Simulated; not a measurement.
# Single-point calculation of EuMnSbF (part 1 of 2)

The run: single-point calculation of EuMnSbF (P4/nmm, 8 atoms in the cell). Method and program: DFT PBE+U, scalar-relativistic, plane waves, PAW, Ueff = 6 eV on Eu f; Ueff = 3.9 eV on Mn d, spin-polarised.

The structure derives from an entry of the Crystallography Open Database. Figures and captions count atoms from 1; the log counts them from 0 in places.

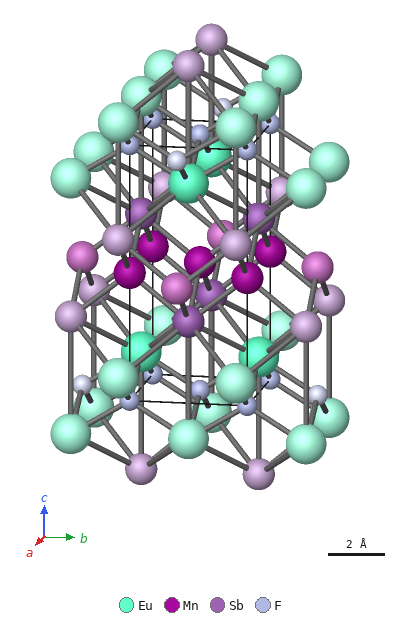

Fig. 1: The structure (ball-and-stick view of the cell of the calculation, seen slightly off an axis; neighbours outside the cell are drawn fainter). An atom can appear more than once, as a periodic image.

### The input
```yaml
crystal:
  lattice:
    - [4.32635546, 0.0, 0.0]
    - [0.0, 4.32635546, 0.0]
    - [0.0, 0.0, 9.46691692]
  atoms:
    - { symbol: Eu, position: [0.5, 0.0, 0.13954], spin: 7.0 }
    - { symbol: Eu, position: [0.0, 0.5, 0.86046], spin: 7.0 }
    - { symbol: Mn, position: [0.0, 0.0, 0.5], spin: 5.0 }
    - { symbol: Mn, position: [0.5, 0.5, 0.5], spin: 5.0 }
    - { symbol: Sb, position: [0.0, 0.5, 0.31903] }
    - { symbol: Sb, position: [0.5, 0.0, 0.68097] }
    - { symbol: F, position: [0.5, 0.5, 0.0] }
    - { symbol: F, position: [0.0, 0.0, 0.0] }
basis:
  ecutwfc: 420
kpoints:
  mp_grid: { grid: [4, 4, 2] }
hamiltonian:
  xc: pbe
  hubbard:
    sites:
      - { species: Eu, l: f, u_eff: 6.0 }
      - { species: Mn, l: d, u_eff: 3.9 }
scf:
  occupations: { method: gaussian, width: 0.1 }
  lower_state_search: "off"
output:
  forces: true
  stress: true
  eigenvalues: true
  populations: true
  hubbard: { sites: [{ species: Eu, l: f }] }
magnetization:
  spin_polarized: true
```

Launched with:
```bash
dft run input.yaml --threads 8 --pin off --max-ram 14336MiB --backend cpu --events-out ev --progress --plain --runs-dir out
```

### Log
```
Eu: projections on atomic orbitals take those of the free atom [Kr 4d10] 4f7 5s2 5p6 5d0 6s2, of charge +0.00 (hamiltonian.pseudopotentials.projection_atoms); the dataset's partial waves leave at most 1.0e-3 of an orbital's norm unspanned inside its sphere
Mn: projections on atomic orbitals take those of the free atom [Ne] 3s2 3p6 3d5 4s2, of charge +0.00 (hamiltonian.pseudopotentials.projection_atoms); the dataset's partial waves leave at most 9.0e-7 of an orbital's norm unspanned inside its sphere
Sb: projections on atomic orbitals take those of the free atom [Kr] 4d10 5s2 5p3, of charge +0.00 (hamiltonian.pseudopotentials.projection_atoms); the dataset's partial waves leave at most 3.6e-6 of an orbital's norm unspanned inside its sphere
F: projections on atomic orbitals take those of the free atom [He] 2s2 2p5, of charge +0.00 (hamiltonian.pseudopotentials.projection_atoms); the dataset's partial waves leave at most 1.6e-8 of an orbital's norm unspanned inside its sphere
Engine: dft, aarch64-unknown-linux-gnu
Pseudopotentials: kind: paw
Pseudopotential: Eu, paw, valence charge 17, recommended cutoff 420 eV (normal), Eu.paw
Pseudopotential: Mn, paw, valence charge 15, recommended cutoff 420 eV (normal), Mn.paw
Pseudopotential: Sb, paw, valence charge 15, recommended cutoff 420 eV (normal), Sb.paw
Pseudopotential: F, paw, valence charge 7, recommended cutoff 420 eV (normal), F.paw
Functional definition: PBE
  parameter kappa = 0.804
  parameter beta = 0.06672455060314922
  exchange = pbe_x(kappa = kappa, mu = beta*pi^2/3)
  correlation = pbe_c(beta = beta)
Crystal: 8 atoms, lattice volume = 177.196 Å³
Basis set: ecut = 420 eV, 3463 PW (Γ), exchange–correlation on 60×60×128 points (8 copies of the dense FFT grid, shifted against one another)
Bands: 80, of which v1, the nominal top of the filled ones, is band 54 counted from 1 (53 counted from 0)
Symmetry: 16 space group operations
Space group: P4/nmm (ITA 129), of the structure as read, at distance tolerance 5.6e-5 Å
Magnetic group: BNS 129.411 (UNI 1071), of the structure as read, at distance tolerance 5.6e-5 Å
k-points: 12 of 32
Non-local potential: Eu, projectors of the file, l = 0: 3, l = 1: 2, l = 2: 2, l = 3: 3
Non-local potential: Mn, projectors of the file, l = 0: 3, l = 1: 2, l = 2: 3, l = 3: 1
Non-local potential: Sb, projectors of the file, l = 0: 2, l = 1: 2, l = 2: 2, l = 3: 2
Non-local potential: F, projectors of the file, l = 0: 2, l = 1: 2, l = 2: 1
PAW form: soft (Blöchl's): semilocal exchange-correlation on the pseudo side does not see the compensation charge
PAW one-centre angular grid: Eu, 590 points (default); XC on 64 Gauss nodes
PAW one-centre angular grid: Mn, 590 points (default); XC on 64 Gauss nodes
PAW one-centre angular grid: Sb, 590 points (default); XC on 64 Gauss nodes
PAW one-centre angular grid: F, 110 points (default); XC on 64 Gauss nodes
Initial density: superposition of atomic densities (chi_scale 0.1, normalization cell, long waves kept whole (reshape's long-wave potential 6.94 eV rms))
Starting moments: Σ|m| = 24 μB on 4 of 8 sites
Initial wavefunctions: pseudopotential atomic-orbital guess
Functional: x = pbe(κ = 0.804, μ = 0.2195149727645171), c = pbe(β = 0.06672455060314922)
SCF iter   1: F=—  HF=-40241.651871 eV  |F-HF|=—  |Δ(HF+E_count)|=         —  Δρ=5.33e-1 (↑5.30e-1 ↓5.33e-1)  dr2=6.00e3  dr2_m=9.79e1  M=2.086 μB ∫|m|=2.283 μB  β_m=0.30  ethr=3.10e-3  ⟨swp⟩=18.1  Hψ=14648  notcnv=0  defer=6
preconditioner: auto → Kerker (q_TF=auto, 2.512 Å⁻¹)  [metal: Δε(μ)=0.042 eV  Ē_g=15.947 eV  σ=0.100 eV  W_gap=0.23  n_scr=54 (ndim 8)  ℏωp=23.0 eV  f_vac=0.000  D(μ)=4.77/eV (n_scr^D=38)]
spin=Collinear: Kerker preconditioning applied to the charge; magnetization (m = ρ↑ − ρ↓) channel mixes plain (no charge-response kernel on spin).
SCF iter   2: F=—  HF=-40121.194557 eV  |F-HF|=—  |Δ(HF+E_count)|=    1.20e2  Δρ=6.53e-1 (↑4.47e-1 ↓6.53e-1)  dr2=2.09e3  dr2_m=2.77e1  M=6.927 μB ∫|m|=7.853 μB  β_m=0.30  ethr=3.10e-3  ⟨swp⟩=8.1  Hψ=9763  notcnv=0  defer=265
preconditioner: auto → Resta (q_TF=auto, 2.512 Å⁻¹)  ε∞=3.5  [insulator: Δε(μ)=0.278 eV  Ē_g=14.670 eV  σ=0.100 eV  W_gap=0.56  n_scr=54 (ndim 8)  ℏωp=23.0 eV  f_vac=0.000  D(μ)=2.00/eV (n_scr^D=4)  ε∞_Penn≈3.5]
spin=Collinear: Resta preconditioning applied to the charge; magnetization (m = ρ↑ − ρ↓) channel mixes plain (no charge-response kernel on spin).
SCF iter   3: F=—  HF=-40063.792391 eV  |F-HF|=—  |Δ(HF+E_count)|=    5.74e1  Δρ=4.52e-1 (↑4.52e-1 ↓3.39e-1)  dr2=1.57e3  dr2_m=1.43e1  M=4.105 μB ∫|m|=4.872 μB  β_m=0.30  ethr=3.10e-3  ⟨swp⟩=16.5  Hψ=15887  notcnv=0  defer=300
SCF iter   4: F=—  HF=-39934.214132 eV  |F-HF|=—  |Δ(HF+E_count)|=    1.30e2  Δρ=3.04e-1 (↑3.04e-1 ↓2.92e-1)  dr2=7.34e2  dr2_m=7.00e-1  M=8.785 μB ∫|m|=9.456 μB  β_m=0.30  ethr=3.10e-3  ⟨swp⟩=13.7  Hψ=11145  notcnv=0  defer=401
SCF iter   5: F=—  HF=-40056.507180 eV  |F-HF|=—  |Δ(HF+E_count)|=    1.22e2  Δρ=5.47e-1 (↑4.56e-1 ↓5.47e-1)  dr2=2.20e3  dr2_m=4.68e0  M=6.587 μB ∫|m|=6.714 μB  β_m=0.30  ethr=3.10e-3  ⟨swp⟩=13.6  Hψ=12462  notcnv=0  defer=222
SCF iter   6: F=—  HF=-39976.348410 eV  |F-HF|=—  |Δ(HF+E_count)|=    8.02e1  Δρ=4.84e-1 (↑4.35e-1 ↓4.84e-1)  dr2=1.97e3  dr2_m=1.51e0  M=6.788 μB ∫|m|=6.918 μB  β_m=0.30  ethr=3.10e-3  ⟨swp⟩=6.5  Hψ=5211  notcnv=0  defer=307
SCF iter   7: F=—  HF=-39905.956674 eV  |F-HF|=—  |Δ(HF+E_count)|=    7.04e1  Δρ=3.77e-1 (↑2.23e-1 ↓3.77e-1)  dr2=1.13e3  dr2_m=1.28e1  M=3.963 μB ∫|m|=4.650 μB  β_m=0.30  ethr=3.10e-3  ⟨swp⟩=10.5  Hψ=7449  notcnv=0  defer=293
SCF iter   8: F=—  HF=-39972.822109 eV  |F-HF|=—  |Δ(HF+E_count)|=    6.69e1  Δρ=4.80e-1 (↑4.76e-1 ↓4.80e-1)  dr2=2.34e3  dr2_m=7.52e0  M=2.467 μB ∫|m|=2.508 μB  β_m=0.30  ethr=3.10e-3  ⟨swp⟩=10.5  Hψ=6964  notcnv=0  defer=231
SCF iter   9: F=—  HF=-39888.981233 eV  |F-HF|=—  |Δ(HF+E_count)|=    8.38e1  Δρ=3.14e-1 (↑9.36e-2 ↓3.14e-1)  dr2=4.54e2  dr2_m=3.38e1  M=9.588 μB ∫|m|=9.975 μB  β_m=0.30  ethr=3.10e-3  ⟨swp⟩=8.4  Hψ=6379  notcnv=0  defer=306
SCF iter  10: F=—  HF=-39908.492490 eV  |F-HF|=—  |Δ(HF+E_count)|=    1.95e1  Δρ=3.73e-1 (↑3.73e-1 ↓2.80e-1)  dr2=1.19e3  dr2_m=4.07e0  M=6.665 μB ∫|m|=6.908 μB  β_m=0.30  ethr=3.10e-3  ⟨swp⟩=7.4  Hψ=5533  notcnv=0  defer=236
SCF iter  11: F=—  HF=-39891.033349 eV  |F-HF|=—  |Δ(HF+E_count)|=    1.75e1  Δρ=2.61e-1 (↑2.61e-1 ↓2.60e-1)  dr2=1.04e1  dr2_m=1.09e2  M=19.201 μB ∫|m|=19.366 μB  β_m=1.00  ethr=3.10e-3  ⟨swp⟩=6.4  Hψ=4909  notcnv=0  defer=311
SCF iter  12: F=—  HF=-39883.589381 eV  |F-HF|=—  |Δ(HF+E_count)|=    7.44e0  Δρ=6.28e-2 (↑6.28e-2 ↓4.30e-2)  dr2=1.19e0  dr2_m=4.33e0  M=22.222 μB ∫|m|=22.467 μB  β_m=1.00  ethr=3.10e-3  ⟨swp⟩=8.6  Hψ=5927  notcnv=0  defer=229
SCF iter  13: F=—  HF=-39894.429475 eV  |F-HF|=—  |Δ(HF+E_count)|=    1.08e1  Δρ=2.36e-2 (↑1.42e-2 ↓2.36e-2)  dr2=2.85e0  dr2_m=3.61e-1  M=23.250 μB ∫|m|=23.520 μB  β_m=0.30  ethr=1.11e-3  ⟨swp⟩=6.6  Hψ=5829  notcnv=0  defer=261
Mixer restart at iter 13: flushing history
spin-set hold released at iteration 13 (site moments contracting): the magnetisation degrees of freedom join the quasi-Newton model from the next iteration; the mixer history was flushed
SCF iter  14: F=—  HF=-39906.999973 eV  |F-HF|=—  |Δ(HF+E_count)|=    1.26e1  Δρ=1.65e-2 (↑1.65e-2 ↓1.24e-2)  dr2=3.12e-1  dr2_m=2.84e-1  M=23.146 μB ∫|m|=23.431 μB  β_m=0.60  ethr=1.11e-3  ⟨swp⟩=9.8  Hψ=7210  notcnv=0  defer=270
SCF iter  15: F=—  HF=-39921.633337 eV  |F-HF|=—  |Δ(HF+E_count)|=    1.46e1  Δρ=2.71e-2 (↑2.23e-2 ↓2.71e-2)  dr2=6.25e0  dr2_m=6.40e-2  M=23.727 μB ∫|m|=23.987 μB  β_m=0.49  ethr=2.88e-4  ⟨swp⟩=10.1  Hψ=7763  notcnv=0  defer=280
SCF iter  16: F=—  HF=-39920.718590 eV  |F-HF|=—  |Δ(HF+E_count)|=   9.15e-1  Δρ=1.21e-2 (↑5.68e-3 ↓1.21e-2)  dr2=2.38e-1  dr2_m=1.16e-1  M=23.652 μB ∫|m|=23.894 μB  β_m=0.74  ethr=2.88e-4  ⟨swp⟩=9.2  Hψ=5951  notcnv=0  defer=256
SCF iter  17: F=—  HF=-39920.792369 eV  |F-HF|=—  |Δ(HF+E_count)|=   7.38e-2  Δρ=3.60e-3 (↑2.29e-3 ↓3.60e-3)  dr2=1.10e-1  dr2_m=1.86e-3  M=23.518 μB ∫|m|=23.797 μB  β_m=0.72  ethr=2.20e-4  ⟨swp⟩=6.5  Hψ=4529  notcnv=0  defer=255
SCF iter  18: F=—  HF=-39920.780255 eV  |F-HF|=—  |Δ(HF+E_count)|=   1.21e-2  Δρ=1.65e-3 (↑1.65e-3 ↓9.68e-4)  dr2=1.22e-2  dr2_m=8.65e-4  M=23.567 μB ∫|m|=23.834 μB  β_m=0.65  ethr=1.02e-4  ⟨swp⟩=3.5  Hψ=2788  notcnv=0  defer=256
SCF iter  19: F=—  HF=-39920.778266 eV  |F-HF|=—  |Δ(HF+E_count)|=   1.99e-3  Δρ=4.74e-4 (↑4.74e-4 ↓3.04e-4)  dr2=7.46e-4  dr2_m=7.01e-5  M=23.588 μB ∫|m|=23.851 μB  β_m=0.61  ethr=1.13e-5  ⟨swp⟩=3.2  Hψ=2613  notcnv=0  defer=254
SCF iter  20: F=—  HF=-39920.778244 eV  |F-HF|=—  |Δ(HF+E_count)|=   2.12e-5  Δρ=1.40e-4 (↑1.07e-4 ↓1.40e-4)  dr2=5.47e-5  dr2_m=1.06e-5  M=23.594 μB ∫|m|=23.856 μB  β_m=0.81  ethr=6.91e-7  ⟨swp⟩=2.5  Hψ=2970  notcnv=0  defer=254
SCF iter  21: F=—  HF=-39920.778325 eV  |F-HF|=—  |Δ(HF+E_count)|=   8.06e-5  Δρ=7.75e-5 (↑7.63e-5 ↓7.75e-5)  dr2=2.82e-5  dr2_m=5.14e-7  M=23.597 μB ∫|m|=23.858 μB  β_m=0.73  ethr=5.07e-8  ⟨swp⟩=2.2  Hψ=2814  notcnv=0  defer=254
SCF iter  22: F=—  HF=-39920.778323 eV  |F-HF|=—  |Δ(HF+E_count)|=   1.86e-6  Δρ=2.55e-5 (↑2.55e-5 ↓2.54e-5)  dr2=2.73e-6  dr2_m=8.87e-8  M=23.598 μB ∫|m|=23.859 μB  β_m=0.67  ethr=2.61e-8  ⟨swp⟩=2.0  Hψ=2682  notcnv=0  defer=254
SCF iter  23: F=—  HF=-39920.778323 eV  |F-HF|=—  |Δ(HF+E_count)|=   6.39e-8  Δρ=6.83e-6 (↑5.67e-6 ↓6.83e-6)  dr2=2.79e-7  dr2_m=1.15e-8  M=23.598 μB ∫|m|=23.860 μB  β_m=0.82  ethr=2.53e-9  ⟨swp⟩=2.0  Hψ=2569  notcnv=0  defer=254
SCF iter  24: F=-39920.778323 eV  HF=-39920.778323 eV  |F-HF|=2.19e-9  |Δ(HF+E_count)|=   2.04e-7  Δρ=2.17e-6 (↑2.17e-6 ↓1.56e-6)  dr2=2.80e-8  dr2_m=1.66e-9  M=23.599 μB ∫|m|=23.860 μB  ethr=9.26e-11  ⟨swp⟩=19.0  Hψ=14895  notcnv=0
SCF 1 converged in 24 iterations: F = -39920.778323 eV  dr2 = 2.80e-8
  greatest PAW one-centre occupation: 1.003 electrons in one spin orbital (limit 2), on the Mn atom at site 3 (counted from 0), in its partial waves of l = 1
```

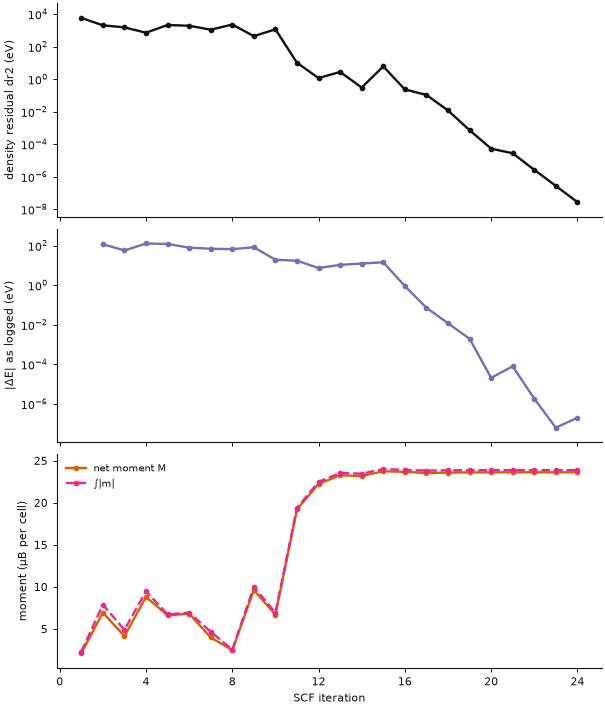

Fig. 2: Convergence of the self-consistent field: density residual dr2, size of the energy change and magnetic moment against the SCF iteration. The residual falls unevenly and jumps up by a factor of two or more 5 times on the way down. The net moment goes from 2.1 to 23.6 μB per cell.

```
SCF converged after 24 iterations
Magnetization: 23.5985 μB (65.7993 up, 42.2007 down)
Absolute magnetization: 23.8678 μB (∫|ρ↑−ρ↓|, with the PAW one-centre terms)
Spin contamination: 0.1873 ħ² per cell (⟨S²⟩ above its minimum at these occupations)
Per-site moments (μB) at R_I (Å): [(6.7718566274753815, 1.0455402091174626), (6.771856627475382, 1.0455402091174628), (4.403512974841201, 1.1382674157225803), (4.403512974841201, 1.1382674157225803), (-0.024747102521449342, 1.1382674157225803), (-0.024747102521449862, 1.1382674157225803), (-0.002333120322682566, 1.0455402091174626), (-0.0023331203226829764, 1.0455402091174626)]
Free energy (F): -39920.778323 eV
Harris-Foulkes:  -39920.778323 eV  (|F-HF|=2.19e-9)
Internal energy: -39920.763868 eV  (E = F + TS)
E sigma→0 (E₀):  -39920.771096 eV
Entropy (-TS):   -0.014456 eV (-1.807 meV/atom)
Fermi energy:    11.279855 eV
```

The PBE+U single point behind this (8 atoms in its input) took 14 s of wall time on 8 threads of Arm Neoverse V2, with a peak memory of 1.2 GiB. The host was shared with other jobs. The program was a development build.
